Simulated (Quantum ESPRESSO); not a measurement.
# Infrared lines of BeSe

BeSe (space group F4̄3m, No. 216); a = 5.085 Å. The modes were computed with LDA in Quantum ESPRESSO (a plane-wave cutoff of 612 eV and 8 × 8 × 8 k-points), at the computed lattice constants. Each line is drawn with a width of 8 cm⁻¹, chosen for the plot; the lines are those of transverse modes, and the longitudinal ones of polar modes lie higher.

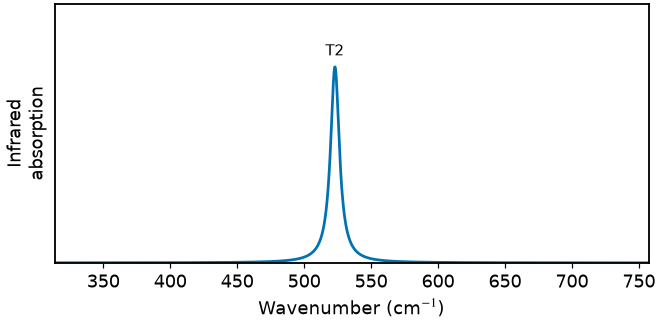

With two atoms in the primitive cell there are 3 optical modes. The two transverse ones lie at 523.0 cm⁻¹; the longitudinal one is lifted by its electric field.

Wall times in the study that this comes from, which may hold more runs than are used here (LDA, BeSe, 2 atoms, k-mesh 8×8×8, cutoff 45 Ry), on shared hosts:

| program | run | q-mesh | hardware | wall time |
| --- | --- | --- | --- | --- |
| Quantum ESPRESSO's pw.x | SCF | – | 2 MPI ranks of Arm Neoverse N1 | 13 s |
| Quantum ESPRESSO's ph.x | phonons by linear response | 4×4×4 | 2 MPI ranks of Arm Neoverse N1 | 57 min |
| Quantum ESPRESSO's dynmat.x | zone-centre modes, IR and Raman | – | 1 thread of Arm Neoverse N1 | 0.48 s |

Each time is that of one step. Some steps read the files of earlier runs, which need not all be listed here.

[This study's Quantum ESPRESSO runs used version 7.5.]
